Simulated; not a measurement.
VN: single-point calculation

VN (Fm-3m, 2 atoms in the cell), computed with DFT, PBE, plane waves, PAW, no spin polarisation.

The structure derives from an entry of the Crystallography Open Database. Figures and captions count atoms from 1; the log counts them from 0 in places.

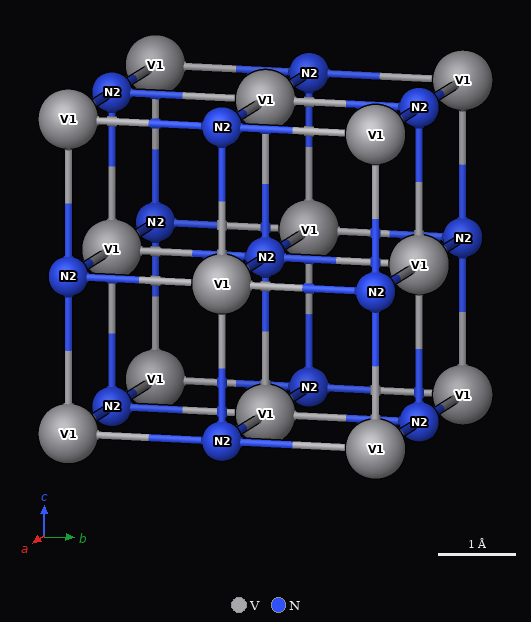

*The structure (ball-and-stick view of the cell 4 times as large as that of the calculation, set on its symmetry axes, seen slightly off an axis; atoms are numbered from 1 in the order of the input).*

### Key numbers

```csv
quantity,value
outcome,converged
space group (tolerance 0.01 Å),Fm-3m (225)
electrons treated,18
free energy,−3298.3435 eV
Fermi energy,17.905 eV
gap on the k-point mesh,none (metallic)
pressure,−8.74 GPa
largest force (length of the vector),under 0.001 eV/Å
hardware,"1 thread of Arm Neoverse V1, 24 GiB of memory available, shared host"
wall time,4.2 s
peak memory,0.33 GiB
```

### Notes

Settings chosen away from the usual ones: scf.mixing.algorithm set to anderson; scf.mixing.beta set to 0.5; scf.mixing.ndim set to 2; accuracy set to medium. The run has no spin polarisation, so a magnetic state may lie lower. The cell is under a tension of 8.7 GPa at this level, so it is not at its equilibrium volume.

### The input
```yaml
crystal:
  lattice:
    - [0.0, 2.078672727, 2.078672727]
    - [2.078672727, 0.0, 2.078672727]
    - [2.078672727, 2.078672727, 0.0]
  atoms:
    - { symbol: V, position: [0.0, 0.0, 0.0] }
    - { symbol: "N", position: [0.5, 0.5, 0.5] }
basis:
  ecutwfc: 420
kpoints:
  mp_grid: { grid: [18, 18, 18] }
hamiltonian:
  xc: pbe
scf:
  occupations: { method: gaussian, width: 0.1 }
  mixing: { algorithm: anderson, beta: 0.5, ndim: 2 }
output:
  forces: true
  eigenvalues: true
  stress: true
accuracy: medium
```

Run as:
```bash
dft run input.yaml --threads 1 --pin off --max-ram 2560MiB --backend cpu --events-out ev --progress --plain --runs-dir out
```

### Output
```
Engine: dft, aarch64-unknown-linux-gnu
Pseudopotentials: kind: paw
Pseudopotential: V, paw, valence charge 13, recommended cutoff 420 eV (normal), V.paw
Pseudopotential: N, paw, valence charge 5, recommended cutoff 420 eV (normal), N.paw
Functional definition: PBE
  parameter kappa = 0.804
  parameter beta = 0.06672455060314922
  exchange = pbe_x(kappa = kappa, mu = beta*pi^2/3)
  correlation = pbe_c(beta = beta)
Crystal: 2 atoms, lattice volume = 17.963 Å³
Basis set: ecut = 420 eV, 339 PW (Γ), exchange–correlation on 40×40×40 points (8 copies of the dense FFT grid, shifted against one another)
Bands: 13, of which v1, the nominal top of the filled ones, is band 9 counted from 1 (8 counted from 0)
Symmetry: 48 space group operations
Space group: Fm-3m (ITA 225), of the structure as read, at distance tolerance 2.6e-5 Å
k-points: 195 of 5832
Non-local potential: V, projectors of the file, l = 0: 3, l = 1: 2, l = 2: 3, l = 3: 1
Non-local potential: N, projectors of the file, l = 0: 2, l = 1: 2, l = 2: 1
PAW form: soft (Blöchl's): semilocal exchange-correlation on the pseudo side does not see the compensation charge
PAW one-centre angular grid: V, 590 points (default); XC on 64 Gauss nodes
PAW one-centre angular grid: N, 110 points (default); XC on 64 Gauss nodes
Initial density: superposition of atomic densities (neutral atoms: chi_scale 0, normalization atom), corrected by the library's trained network
Initial wavefunctions: pseudopotential atomic-orbital guess
Functional: x = pbe(κ = 0.804, μ = 0.2195149727645171), c = pbe(β = 0.06672455060314922)
SCF iter   1: F=—  HF=-3298.343152 eV  |F-HF|=—  |Δ(HF+E_count)|=         —  Δρ=3.28e-3  dr2=3.33e-4  ethr=1.77e-3  ⟨swp⟩=4.5  Hψ=26532  notcnv=0
automatic band count: the SCF goes on with 17 bands, as 13 were too few: the levels above may hold too much charge
preconditioner: auto → Kerker (q_TF=auto, 2.729 Å⁻¹)  [metal: Δε(μ)=0.004 eV  Ē_g=14.422 eV  σ=0.100 eV  W_gap=0.02  n_scr=8 (ndim 2)  ℏωp=27.7 eV  f_vac=0.000  D(μ)=1.52/eV (n_scr^D=14)]
SCF iter   2: F=—  HF=-3298.343334 eV  |F-HF|=—  |Δ(HF+E_count)|=   1.83e-4  Δρ=1.86e-3  dr2=1.14e-4  ethr=1.85e-6  ⟨swp⟩=1.3  Hψ=5006  notcnv=0  κ⁻¹=1.0e0(r=1)
SCF iter   3: F=—  HF=-3298.343491 eV  |F-HF|=—  |Δ(HF+E_count)|=   1.56e-4  Δρ=4.58e-4  dr2=1.28e-5  ethr=6.32e-7  ⟨swp⟩=1.7  Hψ=3303  notcnv=0  κ⁻¹=1.0e0(r=1)
SCF iter   4: F=—  HF=-3298.343509 eV  |F-HF|=—  |Δ(HF+E_count)|=   1.86e-5  Δρ=1.64e-4  dr2=2.63e-6  ethr=7.09e-8  ⟨swp⟩=2.1  Hψ=3543  notcnv=0  κ⁻¹=1.0e0(r=1)
SCF iter   5: F=—  HF=-3298.343510 eV  |F-HF|=—  |Δ(HF+E_count)|=   9.77e-8  Δρ=1.03e-4  dr2=7.94e-7  ethr=1.46e-8  ⟨swp⟩=1.6  Hψ=2902  notcnv=0  κ⁻¹=1.0e0(r=1)
SCF iter   6: F=—  HF=-3298.343510 eV  |F-HF|=—  |Δ(HF+E_count)|=   1.87e-7  Δρ=6.54e-5  dr2=3.25e-7  ethr=4.41e-9  ⟨swp⟩=1.0  Hψ=2742  notcnv=0  κ⁻¹=1.0e0(r=1)
SCF iter   7: F=-3298.343510 eV  HF=-3298.343510 eV  |F-HF|=2.83e-9  |Δ(HF+E_count)|=   1.05e-7  Δρ=2.54e-5  dr2=6.98e-8  ethr=5.56e-10  ⟨swp⟩=5.2  Hψ=12412  notcnv=0
SCF 1 converged in 7 iterations: F = -3298.343510 eV  dr2 = 6.98e-8
  greatest PAW one-centre occupation: 1.000 electrons in one spin orbital (limit 2), on the V atom at site 0 (counted from 0), in its partial waves of l = 0
```

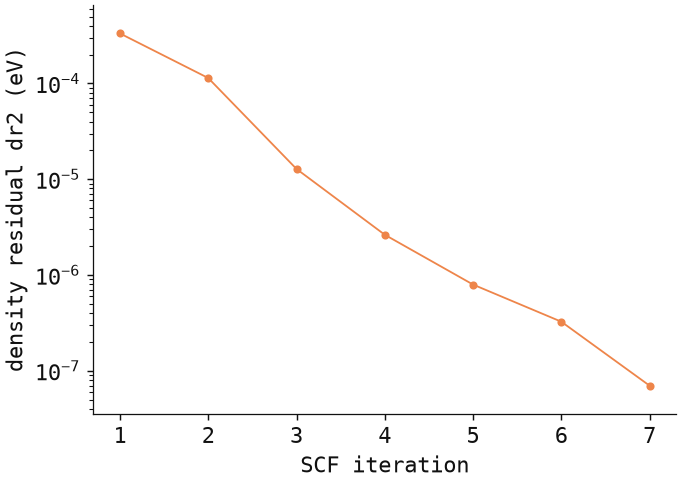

*Convergence of the self-consistent field: density residual dr2 against the SCF iteration.*

The residual falls at every step.

```
SCF converged after 7 iterations
Stability not checked: this state was not tested for a lower state beside it, because the mixer in use, unlike msr1, does not test its closes by its own steps (another_mixer; see scf.mixing.algorithm and scf.lower_state_search)
Free energy (F): -3298.343510 eV
Harris-Foulkes:  -3298.343510 eV  (|F-HF|=2.83e-9)
Internal energy: -3298.335906 eV  (E = F + TS)
E sigma→0 (E₀):  -3298.339708 eV
Entropy (-TS):   -0.007603 eV (-3.802 meV/atom)
Fermi energy:    17.905104 eV
--- Per-component energies (eV) ---
  E_band       = -112.042603
  E_kinetic    = 467.909468
  E_local      = -976.897071  (includes V_loc(G=0)·N_el)
  E_nonlocal   = -1.657781
  E_hartree    = 428.422373
  E_xc         = -191.248505
  E_vxc        = -242.822952  (∫ρ·V_xc dr)
  E_paw        = -1239.123671  (= ΣΔE_a)
  E_vpaw       = -215.418941  (= ΣTr[D̂ρ^β])
  E_aug_tail   = 0.000358  (compensation charges beyond the density's cutoff)
  E_ewald      = -1785.741077
  E_smearing   = -0.007603  (= −TS)
  E_closure    = 0.000000  (closes the sum)
  Σ components = -3298.343510   (vs F -3298.343510, Δ=0.00e0)
--- Forces (eV/Å), atoms counted from 1 ---
  atom   1  V     -0.00000000     0.00000000    -0.00000000
  atom   2  N      0.00000000     0.00000000    -0.00000000
  max |Σ_I F_I| component: 5.13e-30 eV/Å
--- Stress (GPa, compression-positive) ---
       -8.743430       0.000000       0.000000
       -0.000000      -8.743430      -0.000000
        0.000000      -0.000000      -8.743430
  P = ⅓ Tr σ = -8.7434 GPa (-87.434 kbar)
--- Band table (eV; the first three rows and the last of 195) ---
  k-point 0: bands = ["-47.4994", "-21.1453", "-21.1453", "-21.1453", "0.1371", "15.7338", "15.7338", "15.7338", "16.4355", "16.4355", "16.4355", "17.4621", "17.4621", "23.5571", "31.8847", "37.3246", "37.3246"]
  k-point 1: bands = ["-47.4974", "-21.1592", "-21.1466", "-21.1466", "0.1978", "15.2516", "15.3544", "15.3544", "16.5451", "16.5451", "16.7390", "17.8235", "17.8235", "23.7266", "31.8533", "37.2623", "37.2623"]
  k-point 2: bands = ["-47.4918", "-21.1992", "-21.1503", "-21.1503", "0.3763", "14.3965", "14.6940", "14.6940", "16.7237", "16.7237", "17.1142", "18.5727", "18.5727", "24.1754", "31.7023", "37.0324", "37.0324"]
  k-point 194: bands = ["-47.4127", "-21.4318", "-21.3912", "-21.3036", "2.3091", "11.6860", "11.9604", "12.1374", "17.7005", "18.3200", "19.0727", "19.9195", "20.6658", "29.8197", "30.0296", "30.5442", "34.5148"]
```

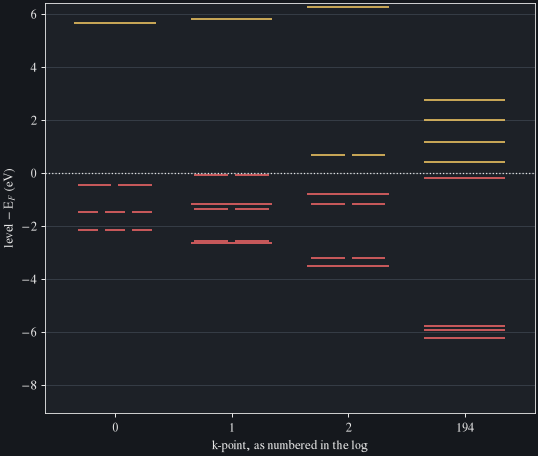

*Kohn–Sham levels near the Fermi level (dotted) at the few k-points that the log prints; levels within 0.02 eV of each other stand side by side.*

The system is metallic on the full mesh.
